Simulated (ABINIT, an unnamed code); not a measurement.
**A GW chain in ABINIT: CsI (Pm-3m)**

Wanted: ground state, empty states, screening and self-energy for CsI (Pm-3m).

Calculated with ABINIT 10.8.3; PBE and many-body steps on it, plane waves.

## Step 1: The structure

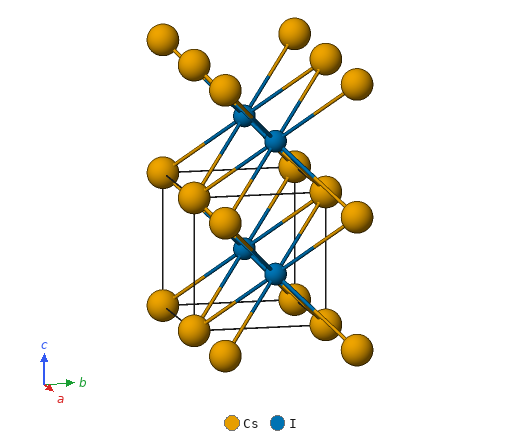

Start, viewed slightly off an axis; caesium orange, iodine blue. 2×1×2 cells are drawn. Some periodic images of atoms are drawn too.

The cell and positions come from the Crystallography Open Database and are kept as given unless a step says otherwise. Spin-orbit coupling is left out unless a step names it.

## Step 2: Ground state

This step: ABINIT 10.8.3; DFT, PBE, plane waves, norm-conserving pseudopotentials.

The ground-state density comes first.

run.abi

```
acell 3*1.0 Angstrom
rprim 
  4.566700000000 0.000000000000 0.000000000000
  0.000000000000 4.566700000000 0.000000000000
  0.000000000000 0.000000000000 4.566700000000
ntypat 2
znucl 55 53
natom 2
typat 1 2
xred 
  0.000000000000 0.000000000000 0.000000000000
  0.500000000000 0.500000000000 0.500000000000
pp_dirpath "pseudos"
pseudos "Cs.upf, I.upf"
ecut 31
ngkpt 4 4 4
nshiftk 1
shiftk 0 0 0
kptopt 1
chksymbreak 0
nband 13
occopt 1
tolvrs 1e-10
nstep 60
prtwf 0
optforces 0
optstress 0
indata_prefix "in"
outdata_prefix "out"
tmpdata_prefix "tmp"
```

Command:

```bash
$ OMP_NUM_THREADS=1 mpirun -n 4 abinit run.abi > log
```

Numbers of over 12 decimals in the logs are rounded to 6 here.

What it wrote:

```text
.Version 10.8.3 of ABINIT. v10.8.2 released Aug 2026.

 Symmetries : space group Pm -3 m (#221); Bravais cP (primitive cubic)
================================================================================
 Values of the parameters that define the memory need of the present run
     intxc =       0    ionmov =       0      iscf =       7    lmnmax =       8
     lnmax =       8     mgfft =      45  mpssoang =       4    mqgrid =    3001
     natom =       2  nloc_mem =       1    nspden =       1   nspinor =       1
    nsppol =       1      nsym =      48    n1xccc =    2501    ntypat =       2
    occopt =       1   xclevel =       2
-    mband =          13        mffmem =           1         mkmem =           3
       mpw =        5320          nfft =       91125          nkpt =          10
================================================================================
  Rough estimation (10% accuracy) of disk space for files :
================================================================================

--------------------------------------------------------------------------------
------------- Echo of variables that govern the present computation ------------
--------------------------------------------------------------------------------
 -outvars: echo values of preprocessed input variables --------
            acell      1.8897261259E+00  1.8897261259E+00  1.8897261259E+00 Bohr

      chksymbreak           0
             ecut      3.10000000E+01 Hartree
-          fftalg         312

              ixc     -101130
              kpt      0.00000000E+00  0.00000000E+00  0.00000000E+00
                       2.50000000E-01  0.00000000E+00  0.00000000E+00
                       5.00000000E-01  0.00000000E+00  0.00000000E+00
                       2.50000000E-01  2.50000000E-01  0.00000000E+00
                       5.00000000E-01  2.50000000E-01  0.00000000E+00
                       5.00000000E-01  5.00000000E-01  0.00000000E+00
                       2.50000000E-01  2.50000000E-01  2.50000000E-01
                       5.00000000E-01  2.50000000E-01  2.50000000E-01
                       5.00000000E-01  5.00000000E-01  2.50000000E-01
                       5.00000000E-01  5.00000000E-01  5.00000000E-01
         kptrlatt        4    0    0      0    4    0      0    0    4
          kptrlen      3.45192492E+01
P           mkmem           3
            natom           2
            nband          13
            ngfft          45      45      45
             nkpt          10
            nstep          60
             nsym          48
           ntypat           2
              occ      2.000000  2.000000  2.000000  2.000000  2.000000  2.000000
                       2.000000  2.000000  0.000000  0.000000  0.000000  0.000000
                       0.000000
        optforces           0
        optstress           0
            prtwf           0
            rprim      4.5667000000E+00  0.0000000000E+00  0.0000000000E+00
                       0.0000000000E+00  4.5667000000E+00  0.0000000000E+00
[...]
spgroup         221

           tolvrs      1.00000000E-10

             xred      0.0000000000E+00  0.0000000000E+00  0.0000000000E+00
[...]
znucl       55.00000   53.00000

================================================================================

 chkinp: Checking input parameters for consistency.

================================================================================
== DATASET  1 ==================================================================
-   mpi_nproc: 4, omp_nthreads: 1 (-1 if OMP is not activated)

--- !DatasetInfo
iteration_state: {dtset: 1, }
dimensions: {natom: 2, nkpt: 10, mband: 13, nsppol: 1, nspinor: 1, nspden: 1, mpw: 5320, }
cutoff_energies: {ecut:  31.0, pawecutdg:  -1.0, }
electrons: {nelect:   1.60000000E+01, charge:   0.00000000E+00, occopt:   1.00000000E+00, tsmear:   1.00000000E-02, }

 Real(R)+Recip(G) space primitive vectors, cartesian coordinates (Bohr,Bohr^-1):
 R(1)=  8.6298123  0.0000000  0.0000000  G(1)=  0.1158774  0.0000000  0.0000000
 R(2)=  0.0000000  8.6298123  0.0000000  G(2)=  0.0000000  0.1158774  0.0000000
 R(3)=  0.0000000  0.0000000  8.6298123  G(3)=  0.0000000  0.0000000  0.1158774
 Unit cell volume ucvol=  6.4269371E+02 bohr^3
 Angles (23,13,12)=  9.00000000E+01  9.00000000E+01  9.00000000E+01 degrees

 getcut: wavevector=  0.0000  0.0000  0.0000  ngfft=  45  45  45
         ecut(hartree)=     31.000   => boxcut(ratio)=   2.03425

--- Pseudopotential description ------------------------------------------------
- Cs Generated using ONCVPSP code by D. R. Hamann
- 55.00000   9.00000  171031                  znucl, zion, pspdat
12 -101130 3 -1 2414                          pspcod,pspxc,lmax,lloc,mmax
     nproj     2     2     2     2
  pspatm : epsatm=   22.81663564
         --- l  ekb(1:nproj) -->
[...]
pspatm: atomic psp has been read  and splines computed

- I Generated using ONCVPSP code by D. R. Hamann
- 53.00000   7.00000  171031                  znucl, zion, pspdat
12 -101130 2 -1 1196                          pspcod,pspxc,lmax,lloc,mmax
     nproj     2     2     2     0
  pspatm : epsatm=   19.17056757
         --- l  ekb(1:nproj) -->
[...]
2    4.134838    0.711910
 pspatm: atomic psp has been read  and splines computed

   6.71795251E+02                                ecore*ucvol(ha*bohr**3)
--------------------------------------------------------------------------------

_setup2: Arith. and geom. avg. npw (full set) are    5296.047    5296.008

================================================================================

--- !BeginCycle
iteration_state: {dtset: 1, }
solver: {iscf: 7, nstep: 60, nline: 4, wfoptalg: 0, }
tolerances: {tolvrs: 1.00E-10, }

     iter   Etot(hartree)      deltaE(h)  residm     vres2
 ETOT  1  -36.409372414613    -3.641E+01 1.603E-02 7.945E+01
 ETOT  2  -36.426373695827    -1.700E-02 7.998E-04 2.697E+00
 ETOT  3  -36.426507158467    -1.335E-04 7.483E-04 2.923E-01
 ETOT  4  -36.426522400633    -1.524E-05 2.651E-04 9.044E-03
 ETOT  5  -36.426523025049    -6.244E-07 1.443E-04 1.939E-04
 ETOT  6  -36.426523056510    -3.146E-08 5.349E-05 7.819E-06
 ETOT  7  -36.426523059484    -2.973E-09 2.756E-05 1.104E-07
 ETOT  8  -36.426523059787    -3.034E-10 1.861E-05 4.914E-09
 ETOT  9  -36.426523059821    -3.380E-11 1.194E-05 2.615E-09
 ETOT 10  -36.426523059825    -4.633E-12 2.165E-05 1.860E-10
 ETOT 11  -36.426523059826    -9.877E-13 1.420E-05 8.099E-11

 At SCF step   11       vres2   =  8.10E-11 < tolvrs=  1.00E-10 =>converged.

--- !ResultsGS
iteration_state: {dtset: 1, }
comment   : Summary of ground state results
lattice_vectors:
- [  8.6298123,   0.0000000,   0.0000000, ]
- [  0.0000000,   8.6298123,   0.0000000, ]
- [  0.0000000,   0.0000000,   8.6298123, ]
lattice_lengths: [   8.62981,    8.62981,    8.62981, ]
lattice_angles: [ 90.000,  90.000,  90.000, ] # degrees, (23, 13, 12)
lattice_volume:   6.4269371E+02
convergence: {deltae: -9.877E-13, res2:  8.099E-11, residm:  1.420E-05, diffor:  0.000E+00, }
etotal    :  -3.64265231E+01
entropy   :   0.00000000E+00
fermie    :   5.05862538E-02
cartesian_stress_tensor: null
pressure_GPa: null
xred      :
- [  0.0000E+00,   0.0000E+00,   0.0000E+00, Cs]
- [  5.0000E-01,   5.0000E-01,   5.0000E-01,  I]
cartesian_forces: null
force_length_stats: {min: null, max: null, mean: null, }

 Integrated electronic density in atomic spheres:
 ------------------------------------------------
 Atom  Sphere_radius  Integrated_density
    1        2.00000          4.46203383
    2        2.00000          2.89347394
================================================================================

 ----iterations are completed or convergence reached----

 Mean square residual over all n,k,spin=   13.438E-08; max=  14.201E-06
 reduced coordinates (array xred) for    2 atoms
       0.000000000000      0.000000000000      0.000000000000
       0.500000000000      0.500000000000      0.500000000000
 rms dE/dt=  0.0000E+00; max dE/dt=  0.0000E+00; dE/dt below (all hartree)
    1       0.000000000000      0.000000000000      0.000000000000
    2       0.000000000000      0.000000000000      0.000000000000

 cartesian coordinates (angstrom) at end:
    1      0.000000     0.000000     0.000000
    2      2.283350     2.283350     2.283350
 length scales=  1.889726125908  1.889726125908  1.889726125908 bohr
              =  1.000000000000  1.000000000000  1.000000000000 angstroms
 prteigrs : about to open file out_EIG
 Fermi (or HOMO) energy (hartree) =   0.05059   Average Vxc (hartree)=  -0.28714
 Eigenvalues (hartree) for nkpt=  10  k points:
 kpt#   1, nband= 13, wtk=  0.01563, kpt=  0.0000  0.0000  0.0000 (reduced coord)
  -0.69853   -0.34094   -0.20967   -0.20967   -0.20967    0.04743    0.04743    0.04743
   0.19327    0.20470    0.20470    0.33663    0.33663
 prteigrs : prtvol=0 or 1, do not print more k-points.

--- !EnergyTerms
iteration_state     : {dtset: 1, }
comment             : Components of total free energy in Hartree
kinetic             :  8.35023050457755E+00
hartree             :  4.04658032339106E+00
xc                  : -1.09038197485022E+01
Ewald energy        : -2.72249608835930E+01
psp_core            :  1.04528057630012E+00
local_psp           : -1.69333589350846E+01
non_local_psp       :  5.19352510308476E+00
total_energy        : -3.64265230598264E+01
total_energy_eV     : -9.91216188579069E+02
band_energy         : -3.19734720522996E+00

== END DATASET(S) ==============================================================
================================================================================

 -outvars: echo values of variables after computation  --------
           etotal     -3.6426523060E+01
            nband          13
             nkpt          10
          spgroup         221
 [... the other variables as echoed above ...]

 Calculation completed.
```

Elapsed: 11 s, on 4 MPI ranks of Arm Neoverse V1, shared host; peak memory 0.31 GiB; 44 s of CPU time.

Numbers from this step:

* total energy: -991.2162 eV
* gap: 3.883 eV
* k of the valence top: 0.5, 0.5, 0
* k of the conduction bottom: 0, 0, 0
* least direct gap: 3.969 eV

The gap is indirect, with the least direct gap 0.09 eV higher.

## Step 3: Empty states on the mesh, 4×4×4 mesh, 578 bands

The sums over transitions need many empty states on a uniform mesh; this step solves for them.

run.abi, as its differences from that of step 2:

```diff
@@ -20,9 +20,10 @@
 chksymbreak 0
-nband 13
-occopt 1
-tolvrs 1e-10
+iscf -2
+irdden 1
+istwfk *1
+nband 578
+nbdbuf 52
+tolwfr 1e-09
 nstep 60
-prtwf 0
-optforces 0
-optstress 0
+prtvol 0
 indata_prefix "in"
```

What it wrote:

```text
.Version 10.8.3 of ABINIT. v10.8.2 released Aug 2026.

 Symmetries : space group Pm -3 m (#221); Bravais cP (primitive cubic)
[... echo of the input left out ...]
== DATASET  1 ==================================================================
-   mpi_nproc: 4, omp_nthreads: 1 (-1 if OMP is not activated)

--- !DatasetInfo
iteration_state: {dtset: 1, }
dimensions: {natom: 2, nkpt: 10, mband: 578, nsppol: 1, nspinor: 1, nspden: 1, mpw: 5400, }
cutoff_energies: {ecut:  31.0, pawecutdg:  -1.0, }
electrons: {nelect:   1.60000000E+01, charge:   0.00000000E+00, occopt:   1.00000000E+00, tsmear:   1.00000000E-02, }

 Real(R)+Recip(G) space primitive vectors, cartesian coordinates (Bohr,Bohr^-1):
 R(1)=  8.6298123  0.0000000  0.0000000  G(1)=  0.1158774  0.0000000  0.0000000
 R(2)=  0.0000000  8.6298123  0.0000000  G(2)=  0.0000000  0.1158774  0.0000000
 R(3)=  0.0000000  0.0000000  8.6298123  G(3)=  0.0000000  0.0000000  0.1158774
 Unit cell volume ucvol=  6.4269371E+02 bohr^3
 Angles (23,13,12)=  9.00000000E+01  9.00000000E+01  9.00000000E+01 degrees

 getcut: wavevector=  0.0000  0.0000  0.0000  ngfft=  45  45  45
         ecut(hartree)=     31.000   => boxcut(ratio)=   2.03425

--- Pseudopotential description ------------------------------------------------
- Cs Generated using ONCVPSP code by D. R. Hamann
- 55.00000   9.00000  171031                  znucl, zion, pspdat
12 -101130 3 -1 2414                          pspcod,pspxc,lmax,lloc,mmax
     nproj     2     2     2     2
  pspatm : epsatm=   22.81663564
         --- l  ekb(1:nproj) -->
             0    6.176104    0.756334
             1    6.263084    0.786397
             2    3.737592    0.906929
[...]
pspatm: atomic psp has been read  and splines computed

- I Generated using ONCVPSP code by D. R. Hamann
- 53.00000   7.00000  171031                  znucl, zion, pspdat
12 -101130 2 -1 1196                          pspcod,pspxc,lmax,lloc,mmax
     nproj     2     2     2     0
  pspatm : epsatm=   19.17056757
         --- l  ekb(1:nproj) -->
[...]
pspatm: atomic psp has been read  and splines computed

--------------------------------------------------------------------------------

================================================================================
 prteigrs : about to open file out_EIG
 Non-SCF case, kpt    1 (  0.00000  0.00000  0.00000), residuals and eigenvalues=
  6.19E-11  1.11E-10  6.33E-11  6.76E-11  7.91E-11  3.15E-11  3.50E-11  9.36E-11
  5.07E-11  4.30E-11  5.66E-11  4.66E-11  6.37E-11  7.10E-11  5.25E-11  5.73E-11
  1.26E-10  1.64E-10  2.09E-10  1.24E-10  1.67E-10  1.97E-10  4.06E-11  6.15E-11
[...]
1.21E-03  2.74E-03
 -6.9853E-01 -3.4094E-01 -2.0967E-01 -2.0967E-01 -2.0967E-01  4.7430E-02
  4.7430E-02  4.7430E-02  1.9327E-01  2.0470E-01  2.0470E-01  3.3663E-01
  3.3663E-01  3.3663E-01  4.2726E-01  4.2726E-01  4.7388E-01  4.7388E-01
[...]
6.6862E+00  6.7260E+00  6.7488E+00  6.7492E+00  6.7501E+00  6.7565E+00
  6.7570E+00  6.7585E+00  6.7598E+00  6.7642E+00  6.7752E+00  6.7769E+00
  6.7781E+00  6.7871E+00
 prteigrs : prtvol=0 or 1, do not print more k-points.

--- !ResultsGS
iteration_state: {dtset: 1, }
comment   : Summary of ground state results
lattice_vectors:
- [  8.6298123,   0.0000000,   0.0000000, ]
- [  0.0000000,   8.6298123,   0.0000000, ]
- [  0.0000000,   0.0000000,   8.6298123, ]
lattice_lengths: [   8.62981,    8.62981,    8.62981, ]
lattice_angles: [ 90.000,  90.000,  90.000, ] # degrees, (23, 13, 12)
lattice_volume:   6.4269371E+02
convergence: {deltae:  0.000E+00, res2:  0.000E+00, residm:  9.950E-10, diffor:  0.000E+00, }
etotal    :  -3.64265231E+01
entropy   :   0.00000000E+00
fermie    :   5.05862538E-02
cartesian_stress_tensor: null
pressure_GPa: null
xred      :
- [  0.0000E+00,   0.0000E+00,   0.0000E+00, Cs]
- [  5.0000E-01,   5.0000E-01,   5.0000E-01,  I]
cartesian_forces: null
force_length_stats: {min: null, max: null, mean: null, }

 Integrated electronic density in atomic spheres:
 ------------------------------------------------
 Atom  Sphere_radius  Integrated_density
[...]
================================================================================

 ----iterations are completed or convergence reached----

 Mean square residual over all n,k,spin=   31.457E-11; max=  99.504E-11
 reduced coordinates (array xred) for    2 atoms
       0.000000000000      0.000000000000      0.000000000000
       0.500000000000      0.500000000000      0.500000000000

 cartesian coordinates (angstrom) at end:
    1      0.000000     0.000000     0.000000
    2      2.283350     2.283350     2.283350
 length scales=  1.889726125908  1.889726125908  1.889726125908 bohr
              =  1.000000000000  1.000000000000  1.000000000000 angstroms
 prteigrs : about to open file out_EIG
 Eigenvalues (hartree) for nkpt=  10  k points:
 kpt#   1, nband=578, wtk=  0.01563, kpt=  0.0000  0.0000  0.0000 (reduced coord)
[...]
6.66488    6.66488    6.68612    6.68612    6.68616    6.72600    6.74883    6.74923
   6.75013    6.75650    6.75697    6.75849    6.75982    6.76420    6.77523    6.77687
   6.77807    6.78711
 prteigrs : prtvol=0 or 1, do not print more k-points.

== END DATASET(S) ==============================================================
================================================================================

 -outvars: echo values of variables after computation  --------
            nband         578
             nkpt          10
          spgroup         221
 [... the other variables as echoed above ...]

 Calculation completed.
```

Run time: 14 min. Hardware: 4 MPI ranks; peak memory 0.8 GiB; 58 min of CPU time.

This step gave:

```yaml
gap: 3.883 eV
k_of_the_valence_top: 0.5, 0.5, 0
k_of_the_conduction_bottom: 0, 0, 0
least_direct_gap: 3.969 eV
k_points_computed: 10
lowest_point_of_the_top_converged_band_above_the_valence_top: 170.3732 eV
```

On this mesh the gap is 3.883 eV.

## Step 4: Screening, 4×4×4 mesh, 526 bands, screening to 326.5 eV

The RPA dielectric matrix is built and inverted for each q.

This step: RPA screening on PBE, plane waves, norm-conserving pseudopotentials.

run.abi, as its differences from that of step 3:

```diff
@@ -20,10 +20,11 @@
 chksymbreak 0
-iscf -2
-irdden 1
 istwfk *1
-nband 578
-nbdbuf 52
-tolwfr 1e-09
-nstep 60
-prtvol 0
+occopt 1
+irdwfk 1
+optdriver 3
+nband 526
+ecuteps 12
+inclvkb 2
+awtr 1
+symchi 1
 indata_prefix "in"
```

What it wrote:

```text
.Version 10.8.3 of ABINIT. v10.8.2 released Aug 2026.

 Symmetries : space group Pm -3 m (#221); Bravais cP (primitive cubic)
[... echo of the input left out ...]
== DATASET  1 ==================================================================
-   mpi_nproc: 4, omp_nthreads: 1 (-1 if OMP is not activated)

--- !DatasetInfo
iteration_state: {dtset: 1, }
dimensions: {natom: 2, nkpt: 10, mband: 526, nsppol: 1, nspinor: 1, nspden: 1, mpw: 5400, }
cutoff_energies: {ecut:  31.0, pawecutdg:  -1.0, }
electrons: {nelect:   1.60000000E+01, charge:   0.00000000E+00, occopt:   1.00000000E+00, tsmear:   1.00000000E-02, }

 SCREENING: Calculation of the susceptibility and dielectric matrices

 Based on a program developped by R.W. Godby, V. Olevano, G. Onida, and L. Reining.
 Incorporated in ABINIT by V. Olevano, G.-M. Rignanese, and M. Torrent.
.Using double precision arithmetic ; gwpc =  8

[... cell and pseudopotentials left out ...]
--------------------------------------------------------------------------------

 ==== K-mesh for the wavefunctions ====
 Number of points in the irreducible wedge :    10
[... list of points left out ...]
 Together with 48 symmetry operations and time-reversal symmetry
 yields    64 points in the full Brillouin Zone.

 ==== Q-mesh for the screening function ====
 Number of points in the irreducible wedge :    10
[... list of points left out ...]
 Together with 48 symmetry operations and time-reversal symmetry
 yields    64 points in the full Brillouin Zone.

 setmesh: FFT mesh size selected  =    36x   36x   36
          total number of points  =        46656

 vcoul_init : cutoff-mode = AUXILIARY_FUNCTION
 q-points for optical limit:   1
     1)      0.000010    0.000020    0.000030

- screening: taking advantage of time-reversal symmetry
- Maximum band index for partially occupied states nbvw = 8
- Remaining bands to be divided among processors   nbcw = 518
- Number of bands treated by each node ~129

 Number of electrons calculated from density =   16.0000; Expected =   16.0000
 average of density, n =  0.024895
 r_s =    2.1245
 omega_plasma =   15.2200 [eV]

 calculating chi0 at frequencies [eV] :
  1    0.000000E+00    0.000000E+00
  2    0.000000E+00    1.521996E+01

--------------------------------------------------------------------------------
  q-point number  1        q = ( 0.000000, 0.000000, 0.000000) [r.l.u.]
--------------------------------------------------------------------------------
[... chi0 elements left out ...]
 For q-point:  0.000010 0.000020 0.000030
  dielectric constant =   3.1232
  dielectric constant without local fields =   3.8029

  Average fulfillment of the sum rule on Im[epsilon] for q-point    1 :    104.03  [%]
[... wings left out ...]
  q-point number  2        q = ( 0.250000, 0.000000, 0.000000) [r.l.u.]
--------------------------------------------------------------------------------
[... chi0 elements left out ...]
  Average fulfillment of the sum rule on Im[epsilon] for q-point    2 :    109.73  [%]

 [... 8 further q-points ...]
```

Elapsed: 27 min, on 4 MPI ranks; peak memory 5.2 GiB; 1.8 h of CPU time.

This step gave:

```
ε∞ with local fields, on this mesh, along the program's q direction : 3.123
the same without local fields                                       : 3.803
plasma frequency                                                    : 15.22 eV
plane waves in the screening matrix                                 : 1309
```

Local fields lower ε∞ by 18 %.

(Continued in part 2 of 2.)

[Paths, hosts, dates, memory and timing lines, banners, echoed tables and standing remarks are left out of the program output.]

[Logs are printed without paths, hosts, clocks, repeated set-up lines and the standing remarks that a program may print on its own settings, such as how far it seeks lower states.]

[Runs of the session that timed out or met a known fault of the program may be left out.]

[Hosts, paths, dates, database ids (printed as entryN), source tags and the programs' standing remarks are cut or masked in the printed files.]

[G0W0 gaps are taken among the corrected bands and points alone; a level outside them can change the order at an edge.]

[Where the unnamed code stands beside ABINIT at settings called matched, ABINIT's density can come from a denser mesh and the files from another edition; pairs whose starting gaps differed by over 0.03 eV were left out, so agreement reads better than it is.]
